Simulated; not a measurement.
# TiPd: one cell under several functionals, part 2 of 2

How much do pressure and electronic structure of TiPd hang on the functional? The cell is held and solved under PBEsol, r²SCAN, PBE. Some runs scale the volume too.

Several functionals; a Materials Project cell. The steps go on from the part before.

### Step 7. r²SCAN, PAW

input.yaml reads:

```yaml
crystal:
  lattice:
    - [3.1758, 0.0, 0.0]
    - [0.0, 3.1758, 0.0]
    - [0.0, 0.0, 3.1758]
  atoms:
    - { symbol: Ti, position: [0.5, 0.5, 0.5] }
    - { symbol: Pd, position: [0.0, 0.0, 0.0] }
kpoints:
  mp_grid: { grid: [13, 13, 13] }
  band_path:
    path:
      - [0.0, 0.0, 0.0]
      - [0.0, 0.5, 0.0]
      - [0.5, 0.5, 0.0]
      - [0.0, 0.0, 0.0]
      - [0.5, 0.5, 0.5]
      - [0.0, 0.5, 0.0]
      - [0.5, 0.5, 0.5]
      - [0.5, 0.5, 0.0]
    npoints: 5
scf:
  occupations: { method: fermi_dirac, width: 0.05 }
hamiltonian:
  xc: r2scan
  pseudopotentials: { kind: paw }
output:
  forces: true
  stress: true
  eigenvalues: true
  efg: { contact_densities: true }
```

The program printed, shortened:

```text
Pd: output.efg is read without spin–orbit coupling, which moves field gradients at and beside such atoms by some per cent and up to a factor of two; PAW files take it under magnetization.noncollinear and magnetization.spin_orbit
[...]
Pseudopotentials: kind: paw
Pseudopotential: Ti, paw, valence charge 12, recommended cutoff 500 eV (meta_gga)
Pseudopotential: Pd, paw, valence charge 18, recommended cutoff 500 eV (meta_gga)
Functional definition: r2SCAN
[...]
Crystal: 2 atoms, lattice volume = 32.030 Å³
Basis set: ecut = 500 eV, 799 PW (Γ), exchange–correlation on 96×96×96 points (64 copies of the dense FFT grid, shifted against one another)
Bands: 19, of which v1, the nominal top of the filled ones, is band 15 counted from 1 (14 counted from 0)
Symmetry: 48 space group operations
Space group: Pm-3m (ITA 221), of the structure as read, at distance tolerance 3.2e-5 Å
k-points: 84 of 2197
[...]
  atom   1  Ti     0.00000000     0.00000000    -0.00000000
  atom   2  Pd    -0.00000000    -0.00000000     0.00000000
[...]
--- Stress (GPa, compression-positive) ---
       -2.986595      -0.000000       0.000000
       -0.000000      -2.986595       0.000000
        0.000000       0.000000      -2.986595
  P = ⅓ Tr σ = -2.9866 GPa (-29.866 kbar)
--- PAW observables at the nuclei: V_zz in 10²¹ V/m², potentials from the cell's mean, atoms counted from 1 ---
  atom   1  Ti V_zz =    +0.000000   η = 0.0000   by run symmetry: forbidden
            electrostatic potential = -2533.676969 V   contact ρ = 56725.510277 e/Å³
  atom   2  Pd V_zz =    -0.000000   η = 0.0000   by run symmetry: forbidden
            electrostatic potential = -7250.835169 V   contact ρ = 865109.901532 e/Å³
--- Band table (eV; the first three rows and the last of 84) ---
  k-point 0: bands = ["-70.5746", "-43.0433", "-35.4284", "-35.4284", "-35.4284", "-18.1297", "-18.1297", "-18.1297", "9.2726", "11.6087", "11.6087", "13.8177", "13.8177", "13.8177", "17.5145", "17.5145", "19.1818", "19.1818", "19.1818"]
[...]
```

Wall time 9.7 s (1 thread, shared host).

In short: pressure -2.99 GPa; no gap.

### Step 8. r²SCAN, LAPW, volume × 1.04

input.yaml reads:

```yaml
crystal:
  lattice:
    - [3.2175916347, 0.0, 0.0]
    - [0.0, 3.2175916347, 0.0]
    - [0.0, 0.0, 3.2175916347]
  atoms:
    - { symbol: Ti, position: [0.5, 0.5, 0.5] }
    - { symbol: Pd, position: [0.0, 0.0, 0.0] }
kpoints:
  mp_grid: { grid: [13, 13, 13] }
scf:
  occupations: { method: fermi_dirac, width: 0.05 }
hamiltonian:
  xc: r2scan
  pseudopotentials: { kind: all_electron, lapw: { basis_error: 0.0005 } }
output:
  forces: true
  stress: true
  eigenvalues: true
```

The program printed, shortened:

```text
LAPW: plane waves up to 8.350 Å⁻¹, error target 5.0e-4 eV per atom; small_component_spin mean_spin; Ti in spheres of 1.364 Å, 12 of its electrons in bands, Dirac shells []; Pd in spheres of 1.422 Å, 28 of its electrons in bands, Dirac shells []
[...]
[... 4 set-up lines as earlier in the session ...]
[...]
Crystal: 2 atoms, lattice volume = 33.311 Å³
Basis set: ecut = 265.66296720031494 eV, 341 PW (Γ), exchange–correlation at level 3
Bands: 24, of which v1, the nominal top of the filled ones, is band 20 counted from 1 (19 counted from 0)
[... 2 set-up lines as earlier in the session ...]
k-points: 84 of 2197
[...]
the basis was enlarged: its passes take 1.9 MiB over the memory plan, 1 of 1 planned eigensolver slots
[...]
SCF iter  12: F=-160565.778075 eV  HF=-160565.778075 eV  |F-HF|=2.47e-8  |Δ(HF+E_count)|=   2.21e-7  Δρ=1.00e-5  dr2=1.96e-8  dr2_τ=7.48e-9  ethr=2.30e-9  ⟨swp⟩=2.1  Hψ=6134  notcnv=0
[...]
SCF converged after 12 iterations
Free energy (F): -160565.778075 eV
[...]
E sigma→0 (E₀):  -160565.767058 eV
Entropy (-TS):   -0.022035 eV (-11.018 meV/atom)
Fermi energy:    17.154049 eV
[...]
--- Forces (eV/Å), atoms counted from 1 ---
  atom   1  Ti    -0.00000000     0.00000000     0.00000000
  atom   2  Pd    -0.00000000     0.00000000     0.00000000
[...]
--- Stress (GPa, compression-positive) ---
       -8.474691       0.000000       0.000000
        0.000000      -8.474691       0.000000
        0.000000       0.000000      -8.474691
  P = ⅓ Tr σ = -8.4747 GPa (-84.747 kbar)
--- Band table (eV; the first three rows and the last of 84) ---
[... band rows left out ...]
[...]
```

Wall time 31 s (1 thread, shared host).

In short: pressure -8.47 GPa; no gap.

### Step 9. r²SCAN, PAW, volume × 1.04

Changes to input.yaml since step 8:

```diff
@@ -14,3 +14,3 @@
   xc: r2scan
-  pseudopotentials: { kind: all_electron, lapw: { basis_error: 0.0005 } }
+  pseudopotentials: { kind: paw }
 output:
@@ -19 +19,2 @@
   eigenvalues: true
+  efg: { contact_densities: true }
```

The program printed, shortened:

```text
Pd: output.efg is read without spin–orbit coupling, which moves field gradients at and beside such atoms by some per cent and up to a factor of two; PAW files take it under magnetization.noncollinear and magnetization.spin_orbit
[...]
[... 4 set-up lines as earlier in the session ...]
[...]
Crystal: 2 atoms, lattice volume = 33.311 Å³
Basis set: ecut = 500 eV, 847 PW (Γ), exchange–correlation on 96×96×96 points (64 copies of the dense FFT grid, shifted against one another)
Bands: 19, of which v1, the nominal top of the filled ones, is band 15 counted from 1 (14 counted from 0)
[... 2 set-up lines as earlier in the session ...]
k-points: 84 of 2197
[...]
  atom   1  Ti     0.00000000     0.00000000    -0.00000000
  atom   2  Pd    -0.00000000     0.00000000    -0.00000000
[...]
--- Stress (GPa, compression-positive) ---
       -8.444693       0.000000       0.000000
        0.000000      -8.444693       0.000000
        0.000000       0.000000      -8.444693
  P = ⅓ Tr σ = -8.4447 GPa (-84.447 kbar)
--- PAW observables at the nuclei: V_zz in 10²¹ V/m², potentials from the cell's mean, atoms counted from 1 ---
  atom   1  Ti V_zz =    -0.000000   η = 0.0000   by run symmetry: forbidden
            electrostatic potential = -2532.686355 V   contact ρ = 56725.020666 e/Å³
  atom   2  Pd V_zz =    +0.000000   η = 0.0000   by run symmetry: forbidden
            electrostatic potential = -7250.064955 V   contact ρ = 865105.346371 e/Å³
--- Band table (eV; the first three rows and the last of 84) ---
  k-point 0: bands = ["-71.2613", "-43.9346", "-36.1150", "-36.1150", "-36.1150", "-19.0213", "-19.0213", "-19.0213", "8.6641", "11.0654", "11.0654", "13.1336", "13.1336", "13.1336", "16.6721", "16.6721", "18.2387", "18.2387", "18.2387"]
[...]
```

It took 8.2 s on 1 thread, shared host.

This run gives: pressure -8.44 GPa; no gap.

### Step 10. PBE, LAPW

input.yaml reads:

```yaml
crystal:
  lattice:
    - [3.1758, 0.0, 0.0]
    - [0.0, 3.1758, 0.0]
    - [0.0, 0.0, 3.1758]
  atoms:
    - { symbol: Ti, position: [0.5, 0.5, 0.5] }
    - { symbol: Pd, position: [0.0, 0.0, 0.0] }
kpoints:
  mp_grid: { grid: [13, 13, 13] }
  band_path:
    path:
      - [0.0, 0.0, 0.0]
      - [0.0, 0.5, 0.0]
      - [0.5, 0.5, 0.0]
      - [0.0, 0.0, 0.0]
      - [0.5, 0.5, 0.5]
      - [0.0, 0.5, 0.0]
      - [0.5, 0.5, 0.5]
      - [0.5, 0.5, 0.0]
    npoints: 5
scf:
  occupations: { method: fermi_dirac, width: 0.05 }
hamiltonian:
  xc: pbe
  pseudopotentials: { kind: all_electron, lapw: { basis_error: 0.0005 } }
output:
  forces: true
  stress: true
  eigenvalues: true
```

The program printed, shortened:

```text
LAPW: plane waves up to 8.469 Å⁻¹, error target 5.0e-4 eV per atom; small_component_spin mean_spin; Ti in spheres of 1.346 Å, 12 of its electrons in bands, Dirac shells []; Pd in spheres of 1.405 Å, 28 of its electrons in bands, Dirac shells []
[...]
[... 3 set-up lines as earlier in the session ...]
Functional definition: PBE
[...]
Crystal: 2 atoms, lattice volume = 32.030 Å³
Basis set: ecut = 273.27492770861426 eV, 341 PW (Γ), exchange–correlation at level 2
Bands: 24, of which v1, the nominal top of the filled ones, is band 20 counted from 1 (19 counted from 0)
[... 2 set-up lines as earlier in the session ...]
k-points: 84 of 2197
[...]
the basis was enlarged: its passes take 181.9 KiB over the memory plan, 1 of 1 planned eigensolver slots
[...]
SCF iter  12: F=-160540.957741 eV  HF=-160540.957741 eV  |F-HF|=8.16e-8  |Δ(HF+E_count)|=   1.43e-7  Δρ=6.55e-6  dr2=2.53e-8  ethr=1.46e-9  ⟨swp⟩=2.0  Hψ=6132  notcnv=0
[...]
NSCF: frozen V_eff on 36 k-points
SCF converged after 12 iterations
Free energy (F): -160540.957741 eV
[...]
E sigma→0 (E₀):  -160540.945622 eV
Entropy (-TS):   -0.024237 eV (-12.118 meV/atom)
Fermi energy:    18.029517 eV
[...]
--- Forces (eV/Å), atoms counted from 1 ---
  atom   1  Ti    -0.00000000     0.00000000    -0.00000000
  atom   2  Pd    -0.00000000     0.00000000    -0.00000000
[...]
--- Stress (GPa, compression-positive) ---
        0.064633      -0.000000       0.000000
       -0.000000       0.064633       0.000000
        0.000000       0.000000       0.064633
  P = ⅓ Tr σ = 0.0646 GPa (0.646 kbar)
--- Band table (eV; the first three rows and the last of 84) ---
[... band rows left out ...]
[...]
```

It took 29 s on 1 thread, shared host.

In short: pressure 0.06 GPa; no gap.

### Step 11. PBE, PAW

Changes to input.yaml since step 10:

```diff
@@ -25,3 +25,3 @@
   xc: pbe
-  pseudopotentials: { kind: all_electron, lapw: { basis_error: 0.0005 } }
+  pseudopotentials: { kind: paw }
 output:
@@ -30 +30,2 @@
   eigenvalues: true
+  efg: { contact_densities: true }
```

The program printed, shortened:

```text
Pd: output.efg is read without spin–orbit coupling, which moves field gradients at and beside such atoms by some per cent and up to a factor of two; PAW files take it under magnetization.noncollinear and magnetization.spin_orbit
[...]
[... 4 set-up lines as earlier in the session ...]
[...]
Crystal: 2 atoms, lattice volume = 32.030 Å³
Basis set: ecut = 420 eV, 619 PW (Γ), exchange–correlation on 48×48×48 points (8 copies of the dense FFT grid, shifted against one another)
Bands: 19, of which v1, the nominal top of the filled ones, is band 15 counted from 1 (14 counted from 0)
[... 2 set-up lines as earlier in the session ...]
k-points: 84 of 2197
[...]
  atom   1  Ti     0.00000000     0.00000000     0.00000000
  atom   2  Pd     0.00000000     0.00000000     0.00000000
[...]
--- Stress (GPa, compression-positive) ---
        0.100404      -0.000000       0.000000
        0.000000       0.100404       0.000000
        0.000000       0.000000       0.100404
  P = ⅓ Tr σ = 0.1004 GPa (1.004 kbar)
--- PAW observables at the nuclei: V_zz in 10²¹ V/m², potentials from the cell's mean, atoms counted from 1 ---
  atom   1  Ti V_zz =    -0.000000   η = 0.0000   by run symmetry: forbidden
            electrostatic potential = -2534.620196 V   contact ρ = 56788.733279 e/Å³
  atom   2  Pd V_zz =    -0.000000   η = 0.0000   by run symmetry: forbidden
            electrostatic potential = -7251.281680 V   contact ρ = 865691.780271 e/Å³
--- Band table (eV; the first three rows and the last of 84) ---
  k-point 0: bands = ["-68.0720", "-40.4934", "-33.7687", "-33.7687", "-33.7687", "-16.6527", "-16.6527", "-16.6527", "9.7263", "11.9234", "11.9234", "14.0225", "14.0225", "14.0225", "17.4752", "17.4752", "19.1389", "19.1389", "19.1389"]
[...]
```

Run time: 5.1 s. Hardware: 1 thread, shared host.

Result: pressure 0.10 GPa; no gap.

### Step 12. Comparison

| run | pressure (GPa) | SCF cycles, all passes |
| --- | --- | --- |
| PBEsol, LAPW | -6.36 | 12 |
| PBEsol, PAW | -6.34 | 6 |
| PBEsol, LAPW, volume × 0.96 | -0.02 | 12 |
| PBEsol, PAW, volume × 0.96 | 0.01 | 6 |
| r²SCAN, LAPW | -3.01 | 12 |
| r²SCAN, PAW | -2.99 | 7 |
| r²SCAN, LAPW, volume × 1.04 | -8.47 | 12 |
| r²SCAN, PAW, volume × 1.04 | -8.44 | 7 |
| PBE, LAPW | 0.06 | 12 |
| PBE, PAW | 0.10 | 6 |

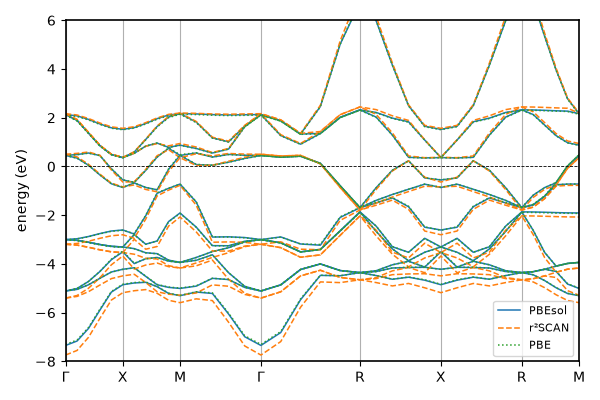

Bands of 3 runs (PBEsol; r²SCAN; PBE) drawn together, counted from each run's Fermi level.

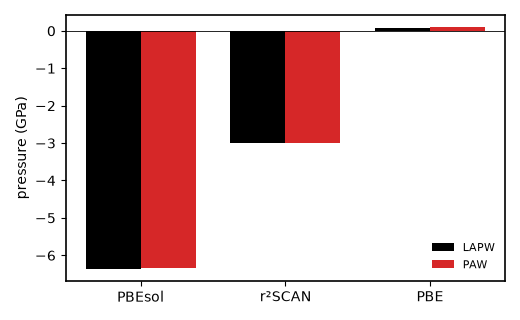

Pressure at the given cell by functional.

### Step 13. Outcome

The summary covers parts 1 to 2.

```
                             quantity      value
              pressure, PBEsol (LAPW)  -6.36 GPa
              pressure, r²SCAN (LAPW)  -3.01 GPa
                 pressure, PBE (LAPW)   0.06 GPa
pressure, PBEsol, LAPW, volume × 0.96  -0.02 GPa
pressure, r²SCAN, LAPW, volume × 1.04  -8.47 GPa
```

**Reading.** At the same cell the pressure rises in the order PBEsol (-6.4 GPa) < r²SCAN (-3.0 GPa) < PBE (0.1 GPa) (LAPW): the lower it is, the smaller the cell that the functional wants. A straight line through the two PBEsol volumes puts zero pressure near 15.37 Å³/atom. A straight line through the two r²SCAN volumes puts zero pressure near 15.66 Å³/atom. Over the pairs set side by side here (PBEsol, PBEsol, r²SCAN, r²SCAN, PBE), PAW stays within 0.04 GPa of LAPW.
